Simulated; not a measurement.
# Preparing ThTi2O6 (C2/m) as a host crystal, part 3 of 3

Aim: the runs on the perfect crystal ThTi2O6 (C2/m) that a defect calculation needs first.

Plane-wave PAW DFT, r2SCAN; single point of the host's primitive cell on a dense mesh (the session's first sound run).

So far: Starting point; Primitive cell on a dense mesh; Self-consistent run; Defect free supercell relaxed from its symmetric sites.

## 5. Defect free supercell relaxed from displaced atoms

This step: plane-wave PAW DFT, r2SCAN; relaxation of the defect-free supercell from random displacements, a test of the host's stability.

pristine.rattled/input.yaml reads:

```yaml
crystal:
  lattice:
    - [-3.4296274604, 3.8225169479, 6.1590531717]
    - [6.4219120264, 0.0, 6.1655843194]
    - [9.8515394868, 3.8225169479, 0.0065311477]
  atoms:
    - { symbol: Th, position: [0.0, 0.0, 0.0] }
    - { symbol: Th, position: [0.0, 0.0, 0.5] }
    - { symbol: Th, position: [0.5, 0.5, 0.0] }
    - { symbol: Th, position: [0.5, 0.5, 0.5] }
    - { symbol: Ti, position: [0.2148467566, 0.391271501, 0.2851532434] }
    - { symbol: Ti, position: [0.2148467566, 0.391271501, 0.7851532434] }
    - { symbol: Ti, position: [0.7148467566, 0.891271501, 0.2851532434] }
    - { symbol: Ti, position: [0.7148467566, 0.891271501, 0.7851532434] }
    - { symbol: Ti, position: [0.2851532434, 0.108728499, 0.2148467566] }
    - { symbol: Ti, position: [0.2851532434, 0.108728499, 0.7148467566] }
    - { symbol: Ti, position: [0.7851532434, 0.608728499, 0.2148467566] }
    - { symbol: Ti, position: [0.7851532434, 0.608728499, 0.7148467566] }
    - { symbol: O, position: [0.4367765684, 0.1576102576, 0.0632234316] }
    - { symbol: O, position: [0.4367765684, 0.1576102576, 0.5632234316] }
    - { symbol: O, position: [0.9367765684, 0.6576102576, 0.0632234316] }
    - { symbol: O, position: [0.9367765684, 0.6576102576, 0.5632234316] }
    - { symbol: O, position: [0.0632234316, 0.3423897424, 0.4367765684] }
    - { symbol: O, position: [0.0632234316, 0.3423897424, 0.9367765684] }
    - { symbol: O, position: [0.5632234316, 0.8423897424, 0.4367765684] }
    - { symbol: O, position: [0.5632234316, 0.8423897424, 0.9367765684] }
    - { symbol: O, position: [0.2729736931, 0.6169124085, 0.2270263069] }
    - { symbol: O, position: [0.2729736931, 0.6169124085, 0.7270263069] }
    - { symbol: O, position: [0.7729736931, 0.1169124085, 0.2270263069] }
    - { symbol: O, position: [0.7729736931, 0.1169124085, 0.7270263069] }
    - { symbol: O, position: [0.1678731463, 0.1441957733, 0.3321268537] }
    - { symbol: O, position: [0.1678731463, 0.1441957733, 0.8321268537] }
    - { symbol: O, position: [0.6678731463, 0.6441957733, 0.3321268537] }
    - { symbol: O, position: [0.6678731463, 0.6441957733, 0.8321268537] }
    - { symbol: O, position: [0.3321268537, 0.3558042267, 0.1678731463] }
    - { symbol: O, position: [0.3321268537, 0.3558042267, 0.6678731463] }
    - { symbol: O, position: [0.8321268537, 0.8558042267, 0.1678731463] }
    - { symbol: O, position: [0.8321268537, 0.8558042267, 0.6678731463] }
    - { symbol: O, position: [0.2270263069, 0.8830875915, 0.2729736931] }
    - { symbol: O, position: [0.2270263069, 0.8830875915, 0.7729736931] }
    - { symbol: O, position: [0.7270263069, 0.3830875915, 0.2729736931] }
    - { symbol: O, position: [0.7270263069, 0.3830875915, 0.7729736931] }
basis:
  ecutwfc: 500
  xc_grid: 2
hamiltonian:
  xc: r2scan
kpoints:
  mp_grid: { grid: [1, 1, 1] }
scf:
  occupations: { method: fermi_dirac, width: 0.01 }
  max_iter: 80
output:
  forces: true
relax:
  f_tol: 0.01
  max_steps: 120
  random_displacement: { amplitude: 0.08, seed: 7511 }
checkpoint:
  write: "../pristine.rattled.run"
  compress: false
  write_wavefunctions: false
  write_every: 100000
```

Command:

```
$ dft run input.yaml --threads 4 --pin off --max-ram 7536MiB --backend cpu --events-out ev --progress --plain --runs-dir out
```

Numbers of over 12 decimals in the logs are rounded to 6 here.

The program printed:

```text
[...]
Crystal: 36 atoms, lattice volume = 464.043 Å³
Basis set: ecut = 500 eV, 11805 PW (Γ), exchange–correlation on 120×144×160 points (8 copies of the dense FFT grid, shifted against one another)
Bands: 180, of which v1, the nominal top of the filled ones, is band 144 counted from 1 (143 counted from 0)
Symmetry: 1 space group operations
k-points: 1
[...]
SCF iter   1: F=—  HF=-86724.850273 eV  |F-HF|=—  |Δ(HF+E_count)|=         —  Δρ=2.08e-2  dr2=2.46e0  dr2_τ=2.23e0  ethr=1.77e-3  ⟨swp⟩=5.0  Hψ=665  notcnv=0  defer=16
[...]
SCF iter   9: F=-86725.373042 eV  HF=-86725.373043 eV  |F-HF|=8.69e-7  |Δ(HF+E_count)|=   7.48e-7  Δρ=1.73e-5  dr2=1.59e-6  dr2_τ=1.09e-7  ethr=8.68e-10  ⟨swp⟩=4.0  Hψ=530  notcnv=0
SCF 1 converged in 9 iterations: F = -86725.373042 eV  dr2 = 1.59e-6
[...]
relax step   1: F+E_penalty+E_count = -86725.37304240 eV  Δ(F+E_penalty+E_count) = +0.000e0 eV  max|allowed force component| = 3.322e0 eV/Å  Δτ_max = 0.0000 Å  (9 SCF iters, dr2 threshold 2.50e-6 eV, accepted)
[...]
relax step   2: F+E_penalty+E_count = -86726.48154788 eV  Δ(F+E_penalty+E_count) = -1.109e0 eV  max|allowed force component| = 1.804e0 eV/Å  Δτ_max = 0.1921 Å  (7 SCF iters, dr2 threshold 1.00e-4 eV, accepted)
relax step   3: F+E_penalty+E_count = -86726.78484823 eV  Δ(F+E_penalty+E_count) = -3.033e-1 eV  max|allowed force component| = 5.821e-1 eV/Å  Δτ_max = 0.2000 Å  (8 SCF iters, dr2 threshold 1.00e-4 eV, accepted)
relax step   4: F+E_penalty+E_count = -86727.13254038 eV  Δ(F+E_penalty+E_count) = -3.477e-1 eV  max|allowed force component| = 5.758e-2 eV/Å  Δτ_max = 0.1811 Å  (8 SCF iters, dr2 threshold 3.53e-5 eV, accepted)
relax step   5: F+E_penalty+E_count = -86727.13727528 eV  Δ(F+E_penalty+E_count) = -4.735e-3 eV  max|allowed force component| = 7.543e-3 eV/Å  Δτ_max = 0.0320 Å  (8 SCF iters, dr2 threshold 2.07e-7 eV, accepted)
[...]
SCF iter   2: F=-86727.137275 eV  HF=-86727.137275 eV  |F-HF|=7.57e-9  |Δ(HF+E_count)|=   1.10e-8  Δρ=2.63e-6  dr2=4.53e-8  dr2_τ=2.27e-9  ethr=3.47e-11  ⟨swp⟩=2.0  Hψ=531  notcnv=0
SCF 6 converged in 2 iterations: F = -86727.137275 eV  dr2 = 4.53e-8
relax step   6: F+E_penalty+E_count = -86727.13727531 eV  Δ(F+E_penalty+E_count) = -2.906e-8 eV  max|allowed force component| = 7.540e-3 eV/Å  Δτ_max = 0.0000 Å  (2 SCF iters, accepted)
[...]
SCF iter   2: F=-86727.137275 eV  HF=-86727.137275 eV  |F-HF|=4.19e-9  |Δ(HF+E_count)|=   8.09e-9  Δρ=1.68e-6  dr2=2.28e-8  dr2_τ=5.56e-10  ethr=1.57e-11  ⟨swp⟩=3.0  Hψ=399  notcnv=0
SCF 7 converged in 2 iterations: F = -86727.137275 eV  dr2 = 2.28e-8
SCF converged after 2 iterations
Free energy (F): -86727.137275 eV
[...]
Internal energy: -86727.137275 eV  (E = F + TS)
E sigma→0 (E₀):  -86727.137275 eV
Fermi energy:    9.897569 eV
[...]
--- Forces (eV/Å), atoms counted from 1 ---
  atom   1  Th     0.00004564     0.00100521    -0.00108561
  atom   2  Th    -0.00199923     0.00017508    -0.00245076
  atom   3  Th     0.00053694    -0.00033153     0.00068049
  atom   4  Th     0.00226913     0.00018966     0.00264716
  atom   5  Ti     0.00692224    -0.00012007     0.00505805
  atom   6  Ti     0.00663694     0.00194365     0.00305841
  atom   7  Ti     0.00508261    -0.00199361     0.00496066
  atom   8  Ti     0.00753780     0.00037561     0.00465323
  atom   9  Ti    -0.00722795    -0.00129908    -0.00409156
  atom  10  Ti    -0.00551384    -0.00151281    -0.00526655
  atom  11  Ti    -0.00705867     0.00041538    -0.00350278
  atom  12  Ti    -0.00468275     0.00259656    -0.00442658
  atom  13  O     -0.00130322    -0.00007486    -0.00026623
  atom  14  O     -0.00263055    -0.00045383    -0.00010282
  atom  15  O     -0.00177682     0.00104908     0.00404993
  atom  16  O     -0.00094157     0.00070779     0.00188537
  atom  17  O      0.00138626     0.00034470    -0.00051696
  atom  18  O      0.00317270    -0.00093244    -0.00049655
  atom  19  O      0.00194054    -0.00184307    -0.00266829
  atom  20  O      0.00084164     0.00086882    -0.00267560
  atom  21  O     -0.00131111     0.00200674     0.00107536
  atom  22  O     -0.00394601     0.00200443     0.00038018
  atom  23  O     -0.00353608    -0.00069041     0.00036410
  atom  24  O      0.00140679    -0.00044640     0.00109808
  atom  25  O      0.00333496    -0.00007204    -0.00127225
  atom  26  O      0.00324642    -0.00016431    -0.00252130
  atom  27  O      0.00334956    -0.00019055    -0.00425358
  atom  28  O      0.00450313     0.00157737    -0.00020233
  atom  29  O     -0.00106104     0.00092424     0.00240580
  atom  30  O     -0.00541257     0.00018187     0.00212190
  atom  31  O     -0.00533395    -0.00115895     0.00068043
  atom  32  O     -0.00335003    -0.00122898     0.00408159
  atom  33  O      0.00246275    -0.00195140    -0.00125344
  atom  34  O      0.00084716    -0.00201487    -0.00044273
  atom  35  O     -0.00072569    -0.00047985     0.00032237
  atom  36  O      0.00232153     0.00105508    -0.00144998
  max |Σ_I F_I| component: 5.77e-4 eV/Å
--- Relaxed structure (6 steps of the walk, 6 accepted, 0 SCFs on fresh bases) ---
  F+E_penalty+E_count = -86727.13727531 eV   max|allowed force component| = 7.540e-3 eV/Å
  atoms:
    - { symbol: Th, position: [0.000578, 0.000875, 0.001602] }
    - { symbol: Th, position: [0.000479, 0.001020, 0.501766] }
    - { symbol: Th, position: [0.500506, 0.500329, 0.001670] }
    - { symbol: Th, position: [0.500621, 0.499989, 0.501521] }
    - { symbol: Ti, position: [0.216102, 0.392929, 0.285825] }
    - { symbol: Ti, position: [0.216158, 0.393143, 0.785814] }
    - { symbol: Ti, position: [0.716442, 0.892983, 0.285993] }
    - { symbol: Ti, position: [0.716416, 0.892712, 0.786048] }
    - { symbol: Ti, position: [0.284946, 0.107988, 0.217457] }
    - { symbol: Ti, position: [0.284995, 0.108145, 0.717473] }
    - { symbol: Ti, position: [0.784708, 0.608280, 0.217325] }
    - { symbol: Ti, position: [0.784626, 0.608208, 0.717204] }
    - { symbol: O, position: [0.437751, 0.161886, 0.064443] }
    - { symbol: O, position: [0.437740, 0.161908, 0.564439] }
    - { symbol: O, position: [0.937503, 0.661168, 0.064659] }
    - { symbol: O, position: [0.937579, 0.661325, 0.564607] }
    - { symbol: O, position: [0.063362, 0.339238, 0.438845] }
    - { symbol: O, position: [0.063370, 0.339163, 0.938840] }
    - { symbol: O, position: [0.563575, 0.839891, 0.438635] }
    - { symbol: O, position: [0.563522, 0.839796, 0.938677] }
    - { symbol: O, position: [0.274672, 0.618243, 0.226804] }
    - { symbol: O, position: [0.274583, 0.618411, 0.727050] }
    - { symbol: O, position: [0.775331, 0.117972, 0.227395] }
    - { symbol: O, position: [0.775534, 0.117636, 0.727277] }
    - { symbol: O, position: [0.168447, 0.145357, 0.334089] }
    - { symbol: O, position: [0.168497, 0.145583, 0.834015] }
    - { symbol: O, position: [0.668159, 0.645996, 0.333740] }
    - { symbol: O, position: [0.667922, 0.645879, 0.833613] }
    - { symbol: O, position: [0.332550, 0.355560, 0.169207] }
    - { symbol: O, position: [0.332674, 0.355716, 0.669234] }
    - { symbol: O, position: [0.833061, 0.855314, 0.169548] }
    - { symbol: O, position: [0.833080, 0.854957, 0.669712] }
    - { symbol: O, position: [0.226572, 0.882648, 0.276306] }
    - { symbol: O, position: [0.226341, 0.882913, 0.776421] }
    - { symbol: O, position: [0.725575, 0.383341, 0.276141] }
    - { symbol: O, position: [0.725742, 0.383232, 0.775786] }
```

The job ended after 31 s (4 threads of Arm Neoverse V1, shared host; peak memory 0.91 GiB).

The steps of the relaxation:

```csv
step,energy less that of the first step (eV),largest force component (eV/Å)
1,0.0000,3.3216
2,-1.1085,1.8044
3,-1.4118,0.5821
4,-1.7595,0.0576
5,-1.7642,0.0075
6,-1.7642,0.0075
```

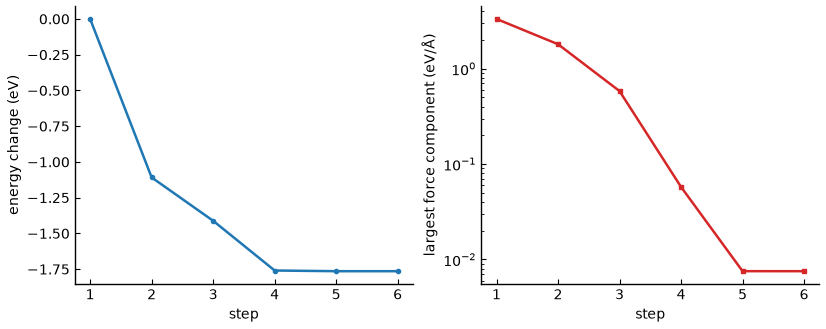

Energy and largest force along the relaxation.

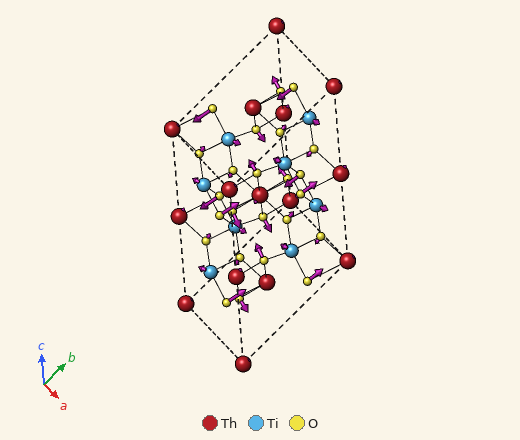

Displacements in the relaxation from the typed sites, exaggerated, the mean shift taken out; the longest in the cell stands for 0.03 Å. Bonds to atoms that aren't drawn are left out. Some periodic images of atoms are drawn too.

The atoms that moved most (Å, from the sites as typed, ahead of the random displacement, the mean shift of all atoms taken out):

```csv
atom,dx,dy,dz,length
O18,-0.019,0.000,-0.026,0.032
O14,0.018,0.000,0.026,0.032
O13,0.018,0.000,0.026,0.031
O17,-0.018,0.000,-0.025,0.031
O16,0.017,0.000,0.021,0.027
O20,-0.017,0.000,-0.021,0.027
O19,-0.017,0.000,-0.020,0.026
O15,0.017,0.000,0.020,0.026
```

The relaxed structure:

```xyz
36
Lattice="-3.4296 3.8225 6.1591 6.4219 0.0000 6.1656 9.8515 3.8225 0.0065" Properties=species:S:1:pos:R:3 pbc="T T T"
Th    0.0194    0.0083    0.0090
Th    4.9481    1.9198    0.0125
Th    1.5130    1.9196    6.1675
Th    6.4347    3.8307    6.1693
Ti    4.5980    1.9186    3.7555
Ti    9.5249    3.8301    3.7604
Ti    6.0950    3.8318    9.9202
Ti   11.0197    5.7432    9.9217
Ti    1.8585    1.9204    2.4222
Ti    6.7853    3.8319    2.4268
Ti    3.3561    3.8303    8.5849
Ti    8.2805    5.7408    8.5872
O     0.1731    1.9196    3.6947
O     5.0991    3.8308    3.6980
O     1.6677    3.8308    9.8510
O     6.5937    5.7421    9.8557
O     6.2845    1.9197    2.4847
O    11.2098    3.8310    2.4876
O     7.7821    3.8310    8.6524
O    12.7078    5.7422    8.6547
O     5.2626    1.9169    5.5050
O    10.1922    3.8288    5.5088
O     0.3387    3.8329    5.5042
O     5.2605    5.7445    5.5066
O     3.6470    1.9210    1.9359
O     8.5734    3.8321    1.9408
O     5.1448    3.8298    8.1004
O    10.0694    5.7396    8.1014
O     2.8098    1.9180    4.2415
O     7.7364    3.8298    4.2465
O     4.3060    3.8325   10.4055
O     9.2310    5.7444   10.4067
O     7.6133    1.9223    6.8393
O    12.5427    3.8331    6.8428
O     2.6937    3.8291    6.8342
O     7.6147    5.7396    6.8378
```

The relaxation ends 49 meV an atom lower than the displaced start, with a largest force component of 0.0075 eV/Å.

## 6. Results

```json
{
 "supercell relaxed in its symmetry less the displaced and relaxed one": "0.000 eV",
 "energy an atom at the zone centre alone less that on the dense mesh": "-0.001 eV"
}
```

Step 4: From the first step to the last the energy fell by 0.029 eV, and the largest move was 0.029 Å (O17 and 7 other atoms alike). Step 5: The energy fell by 1.764 eV from the randomly displaced start; against the sites as typed, O18 ends farthest off, by 0.03 Å, once the mean shift is taken out. The displaced cell ends within 0.01 eV of the symmetric one relaxed in its symmetry, so no lower structure shows in this supercell. All at zero temperature.

[Logs are printed without paths, hosts, clocks, repeated set-up lines and the standing remarks that a program may print on its own settings, such as how far it seeks lower states.]

[Hosts, paths, dates, database ids (printed as entryN), source tags and the programs' standing remarks are cut or masked in the printed files.]

[Runs of the host that timed out are not shown.]

[For some hosts the program warned that the k-mesh of the response run may be too coarse for force constants and the static dielectric constant; such warnings are not always shown.]
